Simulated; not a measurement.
**Single-point calculation of CH7Al2N (charge −2)**

CH7Al2N, charge −2, computed with RKS PBE-QIDH/x2c-TZVPPall.

Some settings of this run were made unusual or wrong on purpose. The geometry comes from this level: PBE0-D4/def2-TZVP.

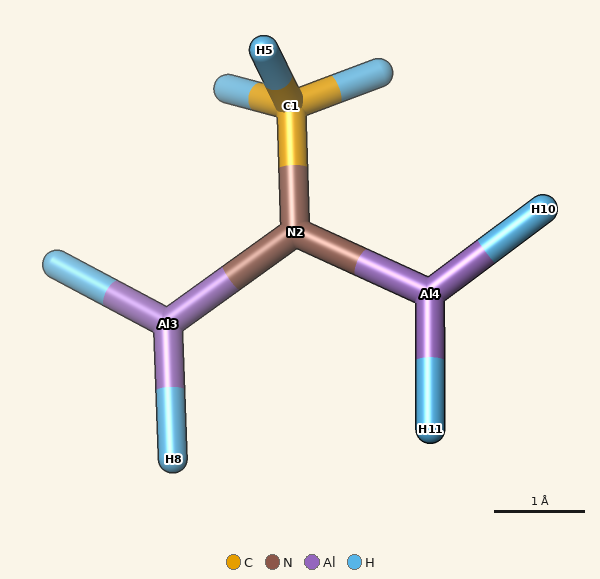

**Figure 1.** The structure as given in the input (stick view, seen at a tilt; atoms are numbered from 1 in the order of the input). Sticks mark near contacts. Bond lengths as drawn: Al–H 1.58 to 1.59 Å, Al–N 1.79 Å, C–H 1.09 to 1.10 Å and C–N 1.47 Å.

**Input file**
```yaml
crystal:
  periodic: [false, false, false]
  atoms:
    - {symbol: C, position_ang: [-0.000739, 1.424990, 0.089603]}
    - {symbol: N, position_ang: [0.044242, -0.038785, 0.010069]}
    - {symbol: Al, position_ang: [-0.403938, -1.008547, 1.446015]}
    - {symbol: Al, position_ang: [0.446300, -0.822525, -1.548279]}
    - {symbol: H, position_ang: [0.975527, 1.845309, 0.354172]}
    - {symbol: H, position_ang: [-0.295892, 1.877212, -0.862801]}
    - {symbol: H, position_ang: [-0.712717, 1.770457, 0.846302]}
    - {symbol: H, position_ang: [-0.302283, -2.584161, 1.349799]}
    - {symbol: H, position_ang: [-0.896943, -0.231213, 2.738206]}
    - {symbol: H, position_ang: [0.676606, 0.111429, -2.809894]}
    - {symbol: H, position_ang: [0.535337, -2.401167, -1.592593]}
basis:
  gaussian: {orbitals: x2c-TZVPPall}
total_charge: -2
hamiltonian: {xc: {name: PBE-QIDH}}
```

Run as:
```bash
dft run in.yaml --threads 2 --pin off --events-out ev --progress --plain --max-ram 4352MiB
```

**The program's output**
```
Functional definition: PBE-QIDH
  name "PBE-QIDH"
  cite "Brémond, Sancho-García, Pérez-Jiménez & Adamo, J. Chem. Phys. 141, 031101 (2014) doi:10.1063/1.4890314"
  cite "Perdew, Burke & Ernzerhof, Phys. Rev. Lett. 77, 3865 (1996) doi:10.1103/PhysRevLett.77.3865"
  parameter a = 3^(-1/3)
  parameter c = 1/3
  exchange = (1 - a)*pbe_x + a*exact_x
  correlation = (1 - c)*pbe_c + c*(mp2_os + mp2_ss)
1391 factors; integrals over basis functions are off by at most 1.3e-3 eV
mean field evaluation 1: about -15832.0373 eV, gradient 3.0e1 eV
mean field evaluation 2: about -15832.2405 eV, gradient 3.0e1 eV
mean field evaluation 4: about -15835.4144 eV, gradient 3.4e0 eV
mean field evaluation 8: about -15835.4592 eV, gradient 3.9e-1 eV
mean field evaluation 16: about -15835.4599 eV, gradient 6.8e-4 eV
mean field -15835.45985150 eV, -581.9424158823 hartree, gradient 7.0e-6 eV, S^2 0.000000; 0 other end points of the search recorded, 0 dependent functions left out; unrestricted orbitals would lower it
12 core orbitals not correlated: weight in the atoms' cores, before any rotation towards them, 1.000 or more for the frozen orbitals, at most 0.000 for the correlated occupied ones
reference -15835.45986633 eV, -581.9424164273 hartree; 12, 12 occupied and 220, 220 virtual orbitals, 1391 factors
second order -19.58038569 eV of doubles, -0.00000000 eV of singles
Total energy: -15841.98666156 eV, -582.1822717281 hartree
Relativity: scalar
```

**What the run reported**

```csv
quantity,value
outcome,converged
total energy,−15841.9867 eV
mean-field energy,−15835.4599 eV
SCF solution under orbital rotations,stable within restricted orbitals
hardware,"2 threads of Arm Neoverse V1, 23 GiB of memory available, shared host"
wall time,10 s (CPU time 19 s)
peak memory,0.59 GiB
```

A setting was made wrong on purpose: charge. The program still converged, but the numbers can't be taken as results for the intended system.
